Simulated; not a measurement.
# Field-gradient calculation, with input and output: P (part 1 of 2)

System: P (P-1, 24 atoms in the cell).
Method: DFT, PBE, plane waves, PAW, no spin polarisation.

The structure derives from an entry of the Crystallography Open Database. Figures and captions count atoms from 1; the log counts them from 0 in places.

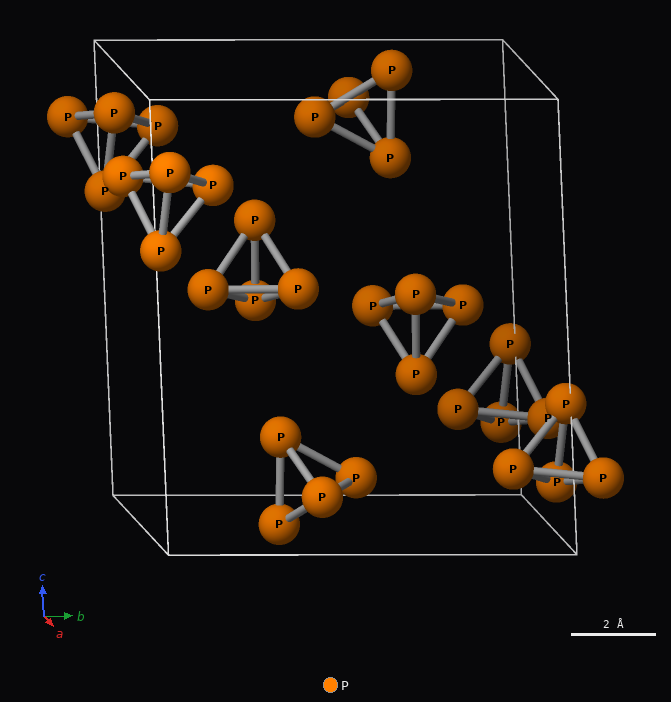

**Figure 1.** The input geometry (ball-and-stick view of the cell of the calculation, seen slightly off an axis).

**The input**
```yaml
crystal:
  lattice:
    - [5.503, 0.0, 0.0]
    - [-1.9932656975, 10.7000881363, 0.0]
    - [-1.8812344655, -1.265791174, 10.7880993283]
  atoms:
    - { symbol: P, position: [0.07419, 0.00247, 0.67802] }
    - { symbol: P, position: [0.92581, 0.99753, 0.32198] }
    - { symbol: P, position: [0.59157, 0.17722, 0.52922] }
    - { symbol: P, position: [0.40843, 0.82278, 0.47078] }
    - { symbol: P, position: [0.16263, 0.05123, 0.18938] }
    - { symbol: P, position: [0.83737, 0.94877, 0.81062] }
    - { symbol: P, position: [0.77774, 0.3736, 0.55505] }
    - { symbol: P, position: [0.22226, 0.6264, 0.44495] }
    - { symbol: P, position: [0.68802, 0.3149, 0.02641] }
    - { symbol: P, position: [0.31198, 0.6851, 0.97359] }
    - { symbol: P, position: [0.24034, 0.01126, 0.87186] }
    - { symbol: P, position: [0.75966, 0.98874, 0.12814] }
    - { symbol: P, position: [0.515, 0.30808, 0.67157] }
    - { symbol: P, position: [0.485, 0.69192, 0.32843] }
    - { symbol: P, position: [0.37833, 0.31956, 0.4775] }
    - { symbol: P, position: [0.62167, 0.68044, 0.5225] }
    - { symbol: P, position: [0.06563, 0.37416, 0.13526] }
    - { symbol: P, position: [0.93437, 0.62584, 0.86474] }
    - { symbol: P, position: [0.01211, 0.14518, 0.81346] }
    - { symbol: P, position: [0.98789, 0.85482, 0.18654] }
    - { symbol: P, position: [0.79376, 0.49419, 0.14244] }
    - { symbol: P, position: [0.20624, 0.50581, 0.85756] }
    - { symbol: P, position: [0.75015, 0.31893, 0.22608] }
    - { symbol: P, position: [0.24985, 0.68107, 0.77392] }
kpoints:
  mp_grid: { grid: [6, 3, 3] }
scf:
  occupations: { method: fermi_dirac, width: 0.02 }
  mixing: { preconditioner: none }
hamiltonian:
  xc: pbe
  pseudopotentials: { kind: paw }
output:
  forces: true
  stress: true
  populations: true
  efg: { contact_densities: true }
  write_density: true
  write_potential: true
  elf: true
  volumetric_format: npy
```

Machine: 4 threads of Intel Xeon (Granite Rapids), 64 GiB of memory available, shared host.

Launch command:
```bash
dft run input.yaml --threads 4 --pin off --max-ram 8192MiB --backend cpu --events-out ev --progress --plain --runs-dir out
```

**The program's output**
```
Engine: dft, x86_64-unknown-linux-gnu
Pseudopotentials: kind: paw
Pseudopotential: P, paw, valence charge 5, recommended cutoff 420 eV (normal), P.paw
Functional definition: PBE
  parameter kappa = 0.804
  parameter beta = 0.06672455060314922
  exchange = pbe_x(kappa = kappa, mu = beta*pi^2/3)
  correlation = pbe_c(beta = beta)
Crystal: 24 atoms, lattice volume = 635.231 Å³
Basis set: ecut = 420 eV, 12421 PW (Γ), exchange–correlation on 80×150×150 points (8 copies of the dense FFT grid, shifted against one another)
Bands: 84, of which v1, the nominal top of the filled ones, is band 60 counted from 1 (59 counted from 0)
Symmetry: 2 space group operations
Space group: P-1 (ITA 2), of the structure as read, at distance tolerance 8.6e-5 Å
k-points: 28 of 54
Non-local potential: P, projectors of the file, l = 0: 2, l = 1: 2, l = 2: 2
PAW form: soft (Blöchl's): semilocal exchange-correlation on the pseudo side does not see the compensation charge
PAW one-centre angular grid: P, 110 points (default); XC on 64 Gauss nodes
Initial density: superposition of atomic densities (neutral atoms: chi_scale 0, normalization atom), corrected by the library's trained network
Initial wavefunctions: pseudopotential atomic-orbital guess
Functional: x = pbe(κ = 0.804, μ = 0.2195149727645171), c = pbe(β = 0.06672455060314922)
SCF iter   1: F=—  HF=-18133.224878 eV  |F-HF|=—  |Δ(HF+E_count)|=         —  Δρ=9.29e-3  dr2=1.33e0  ethr=1.77e-3  ⟨swp⟩=9.0  Hψ=14409  notcnv=0  defer=17
SCF iter   2: F=—  HF=-18132.863780 eV  |F-HF|=—  |Δ(HF+E_count)|=   3.61e-1  Δρ=3.84e-3  dr2=2.15e-1  ethr=1.11e-3  ⟨swp⟩=3.0  Hψ=4136  notcnv=0  defer=469
SCF iter   3: F=—  HF=-18132.842056 eV  |F-HF|=—  |Δ(HF+E_count)|=   2.17e-2  Δρ=2.40e-3  dr2=1.73e-1  ethr=1.79e-4  ⟨swp⟩=4.4  Hψ=4954  notcnv=0  defer=469
SCF iter   4: F=—  HF=-18132.820803 eV  |F-HF|=—  |Δ(HF+E_count)|=   2.13e-2  Δρ=9.74e-4  dr2=1.13e-2  ethr=1.44e-4  ⟨swp⟩=3.6  Hψ=3276  notcnv=0  defer=469
SCF iter   5: F=—  HF=-18132.821265 eV  |F-HF|=—  |Δ(HF+E_count)|=   4.62e-4  Δρ=5.03e-4  dr2=3.43e-3  ethr=9.38e-6  ⟨swp⟩=3.9  Hψ=4775  notcnv=0  defer=467
SCF iter   6: F=—  HF=-18132.821471 eV  |F-HF|=—  |Δ(HF+E_count)|=   2.06e-4  Δρ=2.55e-4  dr2=6.22e-4  ethr=2.86e-6  ⟨swp⟩=2.2  Hψ=2897  notcnv=0  defer=467
SCF iter   7: F=—  HF=-18132.821731 eV  |F-HF|=—  |Δ(HF+E_count)|=   2.60e-4  Δρ=1.09e-4  dr2=8.00e-5  ethr=5.18e-7  ⟨swp⟩=2.3  Hψ=3256  notcnv=0  defer=467
SCF iter   8: F=—  HF=-18132.821721 eV  |F-HF|=—  |Δ(HF+E_count)|=   1.02e-5  Δρ=3.04e-5  dr2=4.12e-6  ethr=6.66e-8  ⟨swp⟩=2.8  Hψ=4614  notcnv=0  defer=467
SCF iter   9: F=—  HF=-18132.821730 eV  |F-HF|=—  |Δ(HF+E_count)|=   8.53e-6  Δρ=1.03e-5  dr2=6.58e-7  ethr=3.43e-9  ⟨swp⟩=2.2  Hψ=3695  notcnv=0  defer=467
SCF iter  10: F=—  HF=-18132.821730 eV  |F-HF|=—  |Δ(HF+E_count)|=   8.06e-7  Δρ=5.12e-6  dr2=4.96e-7  ethr=5.49e-10  ⟨swp⟩=2.4  Hψ=3519  notcnv=0  defer=467
SCF iter  11: F=-18132.821730 eV  HF=-18132.821730 eV  |F-HF|=1.29e-8  |Δ(HF+E_count)|=   1.73e-8  Δρ=2.29e-6  dr2=5.50e-8  ethr=8.33e-11  ⟨swp⟩=19.4  Hψ=25502  notcnv=0
SCF 1 converged in 11 iterations: F = -18132.821730 eV  dr2 = 5.50e-8
  greatest PAW one-centre occupation: 0.827 electrons in one spin orbital (limit 2), on the P atom at site 9 (counted from 0), in its partial waves of l = 0
```

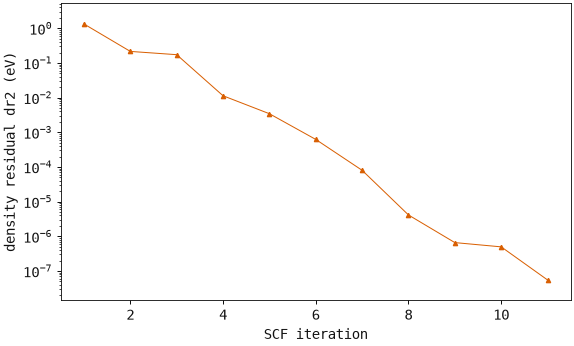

**Figure 2.** Convergence of the self-consistent field: density residual dr2 against the SCF iteration. The residual falls at every step.

```
SCF converged after 11 iterations
Free energy (F): -18132.821730 eV
Harris-Foulkes:  -18132.821730 eV  (|F-HF|=1.29e-8)
Internal energy: -18132.821730 eV  (E = F + TS)
E sigma→0 (E₀):  -18132.821730 eV
Fermi energy:    3.818914 eV
--- Per-component energies (eV) ---
  E_band       = -278.477649
  E_kinetic    = 1679.104030
  E_local      = -3041.296804  (includes V_loc(G=0)·N_el)
  E_nonlocal   = 822.511710
  E_hartree    = 941.903671
  E_xc         = -1463.592068
  E_vxc        = -1440.329882  (∫ρ·V_xc dr)
  E_paw        = -13665.893210  (= ΣΔE_a)
  E_vpaw       = -182.273442  (= ΣTr[D̂ρ^β])
  E_aug_tail   = 0.000081  (compensation charges beyond the density's cutoff)
  E_ewald      = -3405.559138
  E_smearing   = -0.000000  (= −TS)
  E_closure    = 0.000000  (closes the sum)
  Σ components = -18132.821730   (vs F -18132.821730, Δ=0.00e0)
--- Forces (eV/Å), atoms counted from 1 ---
  atom   1  P      0.32224544    -0.00342133    -0.98754541
  atom   2  P     -0.32224544     0.00342133     0.98754541
  atom   3  P      0.33305151    -0.90746555    -0.14384261
  atom   4  P     -0.33305151     0.90746555     0.14384261
  atom   5  P      0.85171965     0.62867099    -0.16332089
  atom   6  P     -0.85171965    -0.62867099     0.16332089
  atom   7  P      0.88624513     0.71761814    -0.14067597
  atom   8  P     -0.88624513    -0.71761814     0.14067597
  atom   9  P     -0.32844258    -0.41651532    -0.95778314
  atom  10  P      0.32844258     0.41651532     0.95778314
  atom  11  P      0.91366677    -0.27574590     0.77786566
  atom  12  P     -0.91366677     0.27574590    -0.77786566
  atom  13  P     -0.48385703    -0.14367302     1.00189420
  atom  14  P      0.48385703     0.14367302    -1.00189420
  atom  15  P     -0.73921419     0.34801728    -0.69718142
  atom  16  P      0.73921419    -0.34801728     0.69718142
  atom  17  P      1.11715241    -0.02217508    -0.01567953
  atom  18  P     -1.11715241     0.02217508     0.01567953
  atom  19  P     -0.39527469     0.90429403     0.05081699
  atom  20  P      0.39527469    -0.90429403    -0.05081699
  atom  21  P     -0.35282693     0.89232154     0.14542613
  atom  22  P      0.35282693    -0.89232154    -0.14542613
  atom  23  P     -0.40903895    -0.47482165     0.81369679
  atom  24  P      0.40903895     0.47482165    -0.81369679
  max |Σ_I F_I| component: 0.00e0 eV/Å
--- Stress (GPa, compression-positive) ---
        3.978086       0.056557       0.059885
        0.056556       3.569388      -0.094999
        0.059885      -0.094999       3.855483
  P = ⅓ Tr σ = 3.8010 GPa (38.010 kbar)
--- PAW observables at the nuclei: V_zz in 10²¹ V/m², potentials from the cell's mean, atoms counted from 1 ---
  atom   1  P  V_zz =    +0.332206   η = 0.3092   by run symmetry: allowed
            electrostatic potential = -1489.689987 V   contact ρ = 16028.656119 e/Å³
  atom   2  P  V_zz =    +0.332206   η = 0.3092   by run symmetry: allowed
            electrostatic potential = -1489.689987 V   contact ρ = 16028.656119 e/Å³
  atom   3  P  V_zz =    +0.496288   η = 0.5298   by run symmetry: allowed
            electrostatic potential = -1489.683746 V   contact ρ = 16028.718630 e/Å³
  atom   4  P  V_zz =    +0.496288   η = 0.5298   by run symmetry: allowed
            electrostatic potential = -1489.683746 V   contact ρ = 16028.718630 e/Å³
  atom   5  P  V_zz =    -0.239742   η = 0.8200   by run symmetry: allowed
            electrostatic potential = -1489.694161 V   contact ρ = 16028.714570 e/Å³
  atom   6  P  V_zz =    -0.239742   η = 0.8200   by run symmetry: allowed
            electrostatic potential = -1489.694161 V   contact ρ = 16028.714570 e/Å³
  atom   7  P  V_zz =    -0.291626   η = 0.2696   by run symmetry: allowed
            electrostatic potential = -1489.701081 V   contact ρ = 16028.672620 e/Å³
  atom   8  P  V_zz =    -0.291626   η = 0.2696   by run symmetry: allowed
            electrostatic potential = -1489.701081 V   contact ρ = 16028.672620 e/Å³
  atom   9  P  V_zz =    +0.165375   η = 0.7214   by run symmetry: allowed
            electrostatic potential = -1489.678246 V   contact ρ = 16028.774190 e/Å³
  atom  10  P  V_zz =    +0.165375   η = 0.7214   by run symmetry: allowed
            electrostatic potential = -1489.678246 V   contact ρ = 16028.774190 e/Å³
  atom  11  P  V_zz =    +0.220554   η = 0.9993   by run symmetry: allowed
            electrostatic potential = -1489.710292 V   contact ρ = 16028.686919 e/Å³
  atom  12  P  V_zz =    +0.220554   η = 0.9993   by run symmetry: allowed
            electrostatic potential = -1489.710292 V   contact ρ = 16028.686919 e/Å³
  atom  13  P  V_zz =    -0.599321   η = 0.7700   by run symmetry: allowed
            electrostatic potential = -1489.683438 V   contact ρ = 16028.675117 e/Å³
  atom  14  P  V_zz =    -0.599321   η = 0.7700   by run symmetry: allowed
            electrostatic potential = -1489.683438 V   contact ρ = 16028.675117 e/Å³
  atom  15  P  V_zz =    +0.252781   η = 0.9141   by run symmetry: allowed
            electrostatic potential = -1489.693742 V   contact ρ = 16028.696256 e/Å³
  atom  16  P  V_zz =    +0.252781   η = 0.9141   by run symmetry: allowed
            electrostatic potential = -1489.693742 V   contact ρ = 16028.696256 e/Å³
  atom  17  P  V_zz =    +0.165625   η = 0.9691   by run symmetry: allowed
            electrostatic potential = -1489.658552 V   contact ρ = 16028.452422 e/Å³
  atom  18  P  V_zz =    +0.165625   η = 0.9691   by run symmetry: allowed
            electrostatic potential = -1489.658552 V   contact ρ = 16028.452422 e/Å³
  atom  19  P  V_zz =    +0.472031   η = 0.8244   by run symmetry: allowed
            electrostatic potential = -1489.672760 V   contact ρ = 16028.795150 e/Å³
  atom  20  P  V_zz =    +0.472031   η = 0.8244   by run symmetry: allowed
            electrostatic potential = -1489.672760 V   contact ρ = 16028.795150 e/Å³
  atom  21  P  V_zz =    +0.394489   η = 0.2261   by run symmetry: allowed
            electrostatic potential = -1489.650035 V   contact ρ = 16028.828877 e/Å³
  atom  22  P  V_zz =    +0.394489   η = 0.2261   by run symmetry: allowed
            electrostatic potential = -1489.650035 V   contact ρ = 16028.828877 e/Å³
  atom  23  P  V_zz =    +0.379017   η = 0.0211   by run symmetry: allowed
            electrostatic potential = -1489.645191 V   contact ρ = 16028.600428 e/Å³
  atom  24  P  V_zz =    +0.379017   η = 0.0211   by run symmetry: allowed
            electrostatic potential = -1489.645191 V   contact ρ = 16028.600428 e/Å³
--- Band table (eV; the first three rows and the last of 28) ---
  k-point 0: bands = ["-12.4117", "-12.3032", "-12.3008", "-12.2753", "-12.2713", "-12.2392", "-5.8401", "-5.7310", "-5.7140", "-5.4737", "-5.4548", "-5.2562", "-5.2268", "-5.1899", "-5.1676", "-5.1493", "-5.1250", "-5.0726", "-5.0602", "-5.0441", "-5.0106", "-5.0091", "-4.9753", "-4.8037", "-1.9643", "-0.9524", "-0.9034", "-0.7299", "-0.6898", "-0.6047", "0.0614", "0.1730", "0.2592", "0.3309", "0.4344", "0.5483", "0.5846", "0.6444", "0.7319", "0.8347", "0.8542", "0.8780", "0.8955", "1.0775", "1.1153", "1.2078", "1.2778", "1.3212", "1.3745", "1.4540", "1.5707", "1.5772", "1.5973", "1.6575", "1.6697", "1.7295", "1.7950", "1.8779", "1.9888", "2.1315", "5.5130", "5.5433", "5.5596", "5.7165", "5.7250", "5.7890", "5.9318", "6.1870", "6.2573", "6.3405", "6.3569", "6.5110", "6.5218", "6.6027", "6.6231", "6.6904", "6.8573", "6.9442", "6.9554", "7.0712", "7.2217", "7.4327", "7.4634", "7.5967"]
  k-point 1: bands = ["-12.3932", "-12.3452", "-12.2980", "-12.2675", "-12.2577", "-12.2400", "-5.7980", "-5.7367", "-5.6283", "-5.5524", "-5.4303", "-5.3303", "-5.2120", "-5.1765", "-5.1700", "-5.1460", "-5.1262", "-5.1015", "-5.0409", "-5.0329", "-5.0249", "-4.9962", "-4.9790", "-4.8721", "-1.7213", "-1.2315", "-0.8908", "-0.6723", "-0.6240", "-0.5470", "0.0404", "0.1883", "0.3026", "0.3469", "0.4615", "0.5095", "0.5581", "0.6327", "0.6848", "0.7435", "0.8544", "0.9076", "0.9833", "1.0438", "1.1427", "1.2190", "1.2338", "1.2809", "1.3297", "1.3848", "1.4977", "1.5204", "1.5842", "1.6628", "1.6854", "1.7639", "1.8532", "1.9213", "1.9813", "2.1251", "5.4661", "5.5532", "5.6130", "5.7305", "5.7779", "5.8371", "5.9744", "6.0718", "6.1325", "6.1960", "6.3133", "6.5330", "6.6272", "6.6940", "6.7416", "6.7812", "6.8369", "7.1036", "7.1469", "7.2169", "7.2574", "7.4841", "7.5096", "7.5646"]
```

The run behind this (24 atoms in its input) took 26 s of wall time on 4 threads of Intel Xeon 6975P-C (Granite Rapids). The machine was shared, and the program was a development build.
